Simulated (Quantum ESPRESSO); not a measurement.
# Angle-resolved view of monolayer P

Aim: the bands that angle-resolved photoemission would see on monolayer P, and the vacuum level.

Calculated with Quantum ESPRESSO 7.5; DFT, PBEsol, plane waves, ultrasoft GBRV pseudopotentials, scalar-relativistic.

## Step 1: Set-up

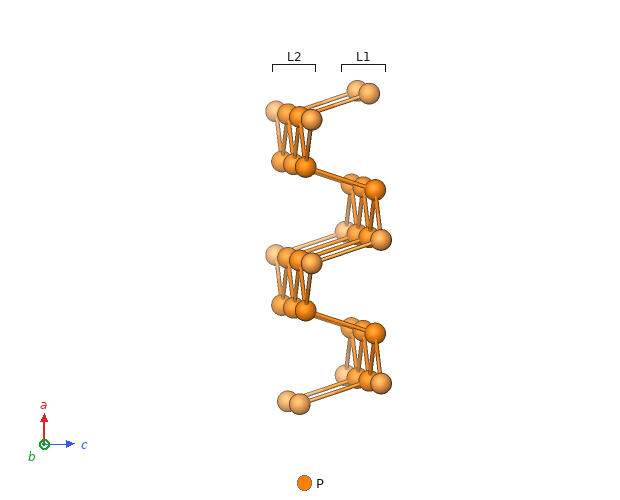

The cell as given, from the side, with the c axis across the page (phosphorus orange). 2×2×1 cells are drawn. Some periodic images of atoms are drawn too.

The cell holds 4 atoms: 4 P. Its edges and angles: a = 4.379 Å, b = 3.316 Å, c = 17.131 Å, α = 90.0°, β = 90.0°, γ = 90.0°. It derives from P. How the cell was made: sheets cut from a layered crystal; 1 sheet. Regions: L1, 2 atoms (2 P); L2, 2 atoms (2 P). Vacuum lies along c.

## Step 2: Relaxing the atoms

The cut or typed positions aren't at rest, and spectra shift with geometry, so the relaxation comes first. A dispersion term is on.

Contents of relax.in:

```
&control
  calculation = 'relax'
  prefix = 'pes'
  outdir = './tmp'
  pseudo_dir = './pp'
  tprnfor = .true.
  nstep = 45
  forc_conv_thr = 0.00117
/
&system
  ibrav = 0
  nat = 4
  ntyp = 1
  ecutwfc = 40.0
  ecutrho = 200.0
  occupations = 'smearing'
  nbnd = 18
  smearing = 'fd'
  degauss = 0.00147
  vdw_corr = 'dft-d3'
  dftd3_version = 4
/
&electrons
  conv_thr = 2.4e-08
  mixing_beta = 0.3
  electron_maxstep = 120
  mixing_mode = 'local-TF'
/
&ions
/
ATOMIC_SPECIES
P 30.9738 p_pbesol_v1.5.uspp.F.UPF
CELL_PARAMETERS angstrom
 4.379300000 0.000000000 0.000000000
 0.000000000 3.316400000 0.000000000
 0.000000000 0.000000000 17.130768160
ATOMIC_POSITIONS crystal
P 0.419320000 0.000000000 0.562191261
P 0.080680000 0.500000000 0.562191261
P 0.919320000 0.500000000 0.437808739
P 0.580680000 0.000000000 0.437808739
K_POINTS automatic
6 6 1 0 0 0
```

On the command line:

```bash
$ OMP_NUM_THREADS=1 mpirun -n 4 pw.x -nk 4 -in relax.in > relax.out
```

The program printed:

```text
Program PWSCF v.7.5 starts

     This program is part of the open-source Quantum ESPRESSO suite
     for quantum simulation of materials; please cite
         "P. Giannozzi et al., J. Phys.:Condens. Matter 21 395502 (2009);
         "P. Giannozzi et al., J. Phys.:Condens. Matter 29 465901 (2017);
         "P. Giannozzi et al., J. Chem. Phys. 152 154105 (2020);
          URL
     in publications or presentations arising from this work. More details at

     Parallel version (MPI & OpenMP), running on       4 processor cores
     Number of MPI processes:                 4
     Threads/MPI process:                     1

     MPI processes distributed on     1 nodes
     231039 MiB available memory on the printing compute node when the environment starts

     Current dimensions of program PWSCF are:
     Max number of different atomic species (ntypx) = 10
     Max number of k-points (npk) =  40000
     Max angular momentum in pseudopotentials (lmaxx) =  4
     Message from routine setup:
     using ibrav=0 with symmetry is DISCOURAGED, use correct ibrav instead

     K-points division:     npool     =       4
     Subspace diagonalization in iterative solution of the eigenvalue problem:
     a serial algorithm will be used

     G-vector sticks info
     --------------------
     sticks:   dense  smooth     PW     G-vecs:    dense   smooth      PW
     Sum         829     661    199                80165    57403    9557

     Using Slab Decomposition

     bravais-lattice index     =            0
     lattice parameter (alat)  =       8.2757  a.u.
     unit-cell volume          =    1678.9781 (a.u.)^3
     number of atoms/cell      =            4
     number of atomic types    =            1
     number of electrons       =        20.00
     number of Kohn-Sham states=           18
     kinetic-energy cutoff     =      40.0000  Ry
     charge density cutoff     =     200.0000  Ry
     scf convergence threshold =      2.4E-08
     mixing beta               =       0.3000
     number of iterations used =            8  local-TF  mixing
     energy convergence thresh.=      1.0E-04
     force convergence thresh. =      1.2E-03
     Exchange-correlation= SLA  PW   PSX  PSC
                           (   1   4  10   8   0   0   0)
     nstep                     =           45

     celldm(1)=   8.275678  celldm(2)=   0.000000  celldm(3)=   0.000000
     celldm(4)=   0.000000  celldm(5)=   0.000000  celldm(6)=   0.000000

     crystal axes: (cart. coord. in units of alat)
               a(1) = (   1.000000   0.000000   0.000000 )
               a(2) = (   0.000000   0.757290   0.000000 )
               a(3) = (   0.000000   0.000000   3.911759 )

     reciprocal axes: (cart. coord. in units 2 pi/alat)
               b(1) = (  1.000000  0.000000  0.000000 )
               b(2) = (  0.000000  1.320498  0.000000 )
               b(3) = (  0.000000  0.000000  0.255639 )

     PseudoPot. # 1 for P  read from file:
     ./pp/p_pbesol_v1.5.uspp.F.UPF
     Pseudo is Ultrasoft + core correction, Zval =  5.0
     Generated by new atomic code, or converted to UPF format
     Using radial grid of  903 points,  6 beta functions with:
                l(1) =   0
                l(2) =   0
                l(3) =   1
                l(4) =   1
                l(5) =   2
                l(6) =   2
     Q(r) pseudized with  8 coefficients,  rinner =    1.300   1.300   1.300
                                                       1.300   1.300

     atomic species   valence    mass     pseudopotential
     P                 5.00    30.97380     P ( 1.00)

      8 Sym. Ops., with inversion, found ( 4 have fractional translation)

   Cartesian axes

     site n.     atom                  positions (alat units)
         1        P      tau(   1) = (   0.4193200   0.0000000   2.1991570  )
         2        P      tau(   2) = (   0.0806800   0.3786450   2.1991570  )
         3        P      tau(   3) = (   0.9193200   0.3786450   1.7126025  )
         4        P      tau(   4) = (   0.5806800   0.0000000   1.7126025  )

     --------------------------------------------
     DFT-D3 Dispersion Correction (3-body terms):
     --------------------------------------------
       Reference C6 values for interpolation:

         atom   Coordination number   C6
         P          0.000           383.38
         P          0.995           361.25
         P          2.010           351.11
         P          2.986           303.38

       Values used:

         atom   Coordination number  R0_AB[au]  C6      C8
         P          3.865            3.309    303.38  16807.08
         P          3.865            3.309    303.38  16807.08
         P          3.865            3.309    303.38  16807.08
         P          3.865            3.309    303.38  16807.08

         Molecular C6 ( Ry / a.u.^6 ) =      4854.05

     number of k points=    16  Fermi-Dirac smearing, width (Ry)=  0.0015
                       cart. coord. in units 2pi/alat
        k(    1) = (   0.0000000   0.0000000   0.0000000), wk =   0.0555556
        k(    2) = (   0.0000000   0.2200830   0.0000000), wk =   0.1111111
        k(    3) = (   0.0000000   0.4401660   0.0000000), wk =   0.1111111
        k(    4) = (   0.0000000  -0.6602491   0.0000000), wk =   0.0555556
        k(    5) = (   0.1666667   0.0000000   0.0000000), wk =   0.1111111
        k(    6) = (   0.1666667   0.2200830   0.0000000), wk =   0.2222222
        k(    7) = (   0.1666667   0.4401660   0.0000000), wk =   0.2222222
        k(    8) = (   0.1666667  -0.6602491   0.0000000), wk =   0.1111111
        k(    9) = (   0.3333333   0.0000000   0.0000000), wk =   0.1111111
        k(   10) = (   0.3333333   0.2200830   0.0000000), wk =   0.2222222
        k(   11) = (   0.3333333   0.4401660   0.0000000), wk =   0.2222222
        k(   12) = (   0.3333333  -0.6602491   0.0000000), wk =   0.1111111
        k(   13) = (  -0.5000000   0.0000000   0.0000000), wk =   0.0555556
        k(   14) = (  -0.5000000   0.2200830   0.0000000), wk =   0.1111111
        k(   15) = (  -0.5000000   0.4401660   0.0000000), wk =   0.1111111
        k(   16) = (  -0.5000000  -0.6602491   0.0000000), wk =   0.0555556

     Dense  grid:    80165 G-vectors     FFT dimensions: (  40,  30, 150)

     Smooth grid:    57403 G-vectors     FFT dimensions: (  36,  30, 135)

     Estimated max dynamical RAM per process >     124.95 MB

     Estimated total dynamical RAM >     441.09 MB

     Initial potential from superposition of free atoms

     starting charge      19.9994, renormalised to      20.0000

[...]
new trust radius        =       0.0053886380 bohr
     new conv_thr            =       0.0000000002 Ry

ATOMIC_POSITIONS (crystal)
P                0.4188342191       -0.0000000000        0.5617167898
P                0.0811657809        0.5000000000        0.5617167898
P                0.9188342191        0.5000000000        0.4382832102
P                0.5811657809       -0.0000000000        0.4382832102

     XML data file
     NEW-OLD atomic charge density approx. for the potential

[...]
per-process dynamical memory:    67.0 Mb

     Self-consistent Calculation

[...]
Threshold (ethr) on eigenvalues was too large:
     Diagonalizing with lowered threshold

[...]
total energy              =     -61.94826462 Ry
[...]
iteration #  2     ecut=    40.00 Ry     beta= 0.30
     Davidson diagonalization with overlap
     ethr =  1.46E-08,  avg # of iterations =  1.0

[...]
total cpu time spent up to now is       39.6 secs

     total energy              =     -61.94826399 Ry
     estimated scf accuracy    <       0.00000171 Ry

     iteration #  3     ecut=    40.00 Ry     beta= 0.30
     Davidson diagonalization with overlap
     ethr =  8.54E-09,  avg # of iterations =  2.0

     negative rho (up, down):  2.927E-04 0.000E+00

     total cpu time spent up to now is       40.8 secs

     total energy              =     -61.94826425 Ry
     estimated scf accuracy    <       0.00000002 Ry

     iteration #  4     ecut=    40.00 Ry     beta= 0.30
     Davidson diagonalization with overlap
     ethr =  1.11E-10,  avg # of iterations =  7.0

     negative rho (up, down):  2.928E-04 0.000E+00

     total cpu time spent up to now is       42.6 secs

     total energy              =     -61.94826437 Ry
     estimated scf accuracy    <       0.00000003 Ry

     iteration #  5     ecut=    40.00 Ry     beta= 0.30
     Davidson diagonalization with overlap
     ethr =  1.11E-10,  avg # of iterations =  1.0

     negative rho (up, down):  2.929E-04 0.000E+00

     total cpu time spent up to now is       43.7 secs

     total energy              =     -61.94826435 Ry
     estimated scf accuracy    <       0.00000003 Ry

     iteration #  6     ecut=    40.00 Ry     beta= 0.30
     Davidson diagonalization with overlap
     ethr =  1.11E-10,  avg # of iterations =  2.5

     negative rho (up, down):  2.908E-04 0.000E+00

     total cpu time spent up to now is       45.0 secs

     total energy              =     -61.94826435 Ry
     estimated scf accuracy    <       0.00000005 Ry

     iteration #  7     ecut=    40.00 Ry     beta= 0.30
     Davidson diagonalization with overlap
     ethr =  1.11E-10,  avg # of iterations =  2.1

     negative rho (up, down):  2.896E-04 0.000E+00

     total cpu time spent up to now is       46.2 secs

     total energy              =     -61.94826437 Ry
     estimated scf accuracy    <          8.4E-09 Ry

     iteration #  8     ecut=    40.00 Ry     beta= 0.30
     Davidson diagonalization with overlap
     ethr =  4.20E-11,  avg # of iterations =  1.6

     negative rho (up, down):  2.879E-04 0.000E+00

     total cpu time spent up to now is       47.4 secs

     total energy              =     -61.94826437 Ry
     estimated scf accuracy    <       0.00000002 Ry

     iteration #  9     ecut=    40.00 Ry     beta= 0.30
     Davidson diagonalization with overlap
     ethr =  4.20E-11,  avg # of iterations =  2.0

     negative rho (up, down):  2.856E-04 0.000E+00

     total cpu time spent up to now is       48.2 secs

     End of self-consistent calculation

[...]
k = 0.0000 0.2201 0.0000 (  7189 PWs)   bands (ev):

[...]
k = 0.0000 0.4402 0.0000 (  7176 PWs)   bands (ev):

[...]
k = 0.0000-0.6602 0.0000 (  7132 PWs)   bands (ev):

[...]
k = 0.1667 0.0000 0.0000 (  7213 PWs)   bands (ev):

[...]
k = 0.1667 0.2201 0.0000 (  7186 PWs)   bands (ev):

[...]
k = 0.1667 0.4402 0.0000 (  7176 PWs)   bands (ev):

[...]
k = 0.1667-0.6602 0.0000 (  7156 PWs)   bands (ev):

[...]
k = 0.3333 0.0000 0.0000 (  7152 PWs)   bands (ev):

[...]
3.9596   4.4801

          k = 0.3333 0.2201 0.0000 (  7165 PWs)   bands (ev):

[...]
4.3228   4.3260

          k = 0.3333 0.4402 0.0000 (  7152 PWs)   bands (ev):

[...]
5.3054   5.8338

          k = 0.3333-0.6602 0.0000 (  7166 PWs)   bands (ev):

[...]
4.8120   4.8120

          k =-0.5000 0.0000 0.0000 (  7176 PWs)   bands (ev):

   -15.2283 -15.2283  -9.8992  -9.8992  -4.4021  -4.4021  -3.9539  -3.9539
    -2.2829  -2.2829   0.6943   0.6943   2.0494   2.0494   2.3692   2.3692
     4.9355   4.9355

          k =-0.5000 0.2201 0.0000 (  7168 PWs)   bands (ev):

   -14.9170 -14.9170  -9.7683  -9.7683  -5.8982  -5.8982  -4.2444  -4.2444
    -2.2858  -2.2858   1.4094   1.4094   2.2407   2.2407   3.2728   3.2728
     5.1675   5.1675

          k =-0.5000 0.4402 0.0000 (  7180 PWs)   bands (ev):

   -14.0459 -14.0459 -10.1432 -10.1432  -7.2305  -7.2305  -4.6875  -4.6875
    -2.9023  -2.9023   1.6963   1.6963   2.3578   2.3578   4.2746   4.2746
     5.7680   5.7680

          k =-0.5000-0.6602 0.0000 (  7188 PWs)   bands (ev):

   -13.2351 -13.2351 -11.1305 -11.1305  -6.3352  -6.3352  -6.2518  -6.2518
    -2.6107  -2.6107   1.1160   1.1160   3.1166   3.1166   4.4713   4.4713
     4.7935   4.7935

     the Fermi energy is    -0.8847 ev

!    total energy              =     -61.94826437 Ry
     estimated scf accuracy    <          1.4E-10 Ry
     smearing contrib. (-TS)   =      -0.00000000 Ry
     internal energy E=F+TS    =     -61.94826437 Ry

     The total energy is F=E-TS. E is the sum of the following terms:
     one-electron contribution =    -288.70096809 Ry
     hartree contribution      =     148.04577685 Ry
     xc contribution           =     -23.42553656 Ry
     ewald contribution        =     102.18341594 Ry
     DFT-D3 Dispersion         =      -0.05095251 Ry

     convergence has been achieved in   9 iterations

     negative rho (up, down):  2.856E-04 0.000E+00

     Forces acting on atoms (cartesian axes, Ry/au):

     atom    1 type  1   force =    -0.00025344    0.00000000    0.00010206
     atom    2 type  1   force =     0.00025344    0.00000000    0.00010206
     atom    3 type  1   force =    -0.00025344    0.00000000   -0.00010206
     atom    4 type  1   force =     0.00025344    0.00000000   -0.00010206

     Total force =     0.000546     Total SCF correction =     0.000011
     Energy error            =      1.8E-05 Ry
     Gradient error          =      2.5E-04 Ry/Bohr

     bfgs converged in   4 scf cycles and   3 bfgs steps
     (criteria: energy <  1.0E-04 Ry, force <  1.2E-03 Ry/Bohr)

     End of BFGS Geometry Optimization

     Final energy             =     -61.9482643709 Ry

     File ./tmp/pes.bfgs deleted, as requested
Begin final coordinates

ATOMIC_POSITIONS (crystal)
P                0.4188342191       -0.0000000000        0.5617167898
P                0.0811657809        0.5000000000        0.5617167898
P                0.9188342191        0.5000000000        0.4382832102
P                0.5811657809       -0.0000000000        0.4382832102
End final coordinates

     XML data file, charge density, pseudopotentials, collected wavefunctions

     Called by init_run:

     Called by electrons:

     Called by c_bands:

     Called by *egterg:

     Called by h_psi:
                                        0.00s GPU  (     655 calls)

     General routines

     Parallel routines

=------------------------------------------------------------------------------=
   JOB DONE.
=------------------------------------------------------------------------------=
```

Wall time 49 s (4 MPI ranks of Intel Xeon Platinum 8375C at 2.90GHz (Ice Lake), shared host); 3.3 min of CPU time.

Step by step:

| step | energy less that of the first step (eV) | largest force (eV/Å) |
| --- | --- | --- |
| 1 | 0.0000 | 0.1288 |
| 2 | -0.0012 | 0.0882 |
| 3 | -0.0019 | 0.0437 |
| 4 | -0.0022 | 0.0070 |

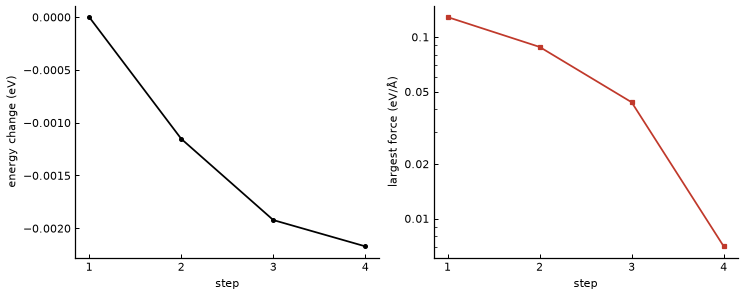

Energy and largest force along the relaxation.

A gap read on the k-mesh alone can miss the band edges.

Numbers from this step:

```
free energy       : -842.8491 eV
Fermi energy      : -0.8847 eV
gap on the k-mesh : 0.7098 eV
```

The relaxation ends 0.5 meV an atom lower, with a largest force of 0.0070 eV/Å.

[end of part 1 of 5]

[Logs are printed without paths, hosts, clocks, repeated set-up lines and the standing remarks that a program may print on its own settings, such as how far it seeks lower states.]

[Hosts, paths, dates, database ids (printed as entryN), source tags and the programs' standing remarks are cut or masked in the printed files.]

[Maps of the electrostatic potential energy from the unnamed code leave out the sawtooth potential of an applied field or a dipole correction, so their vacuum need not be flat; work functions include it.]
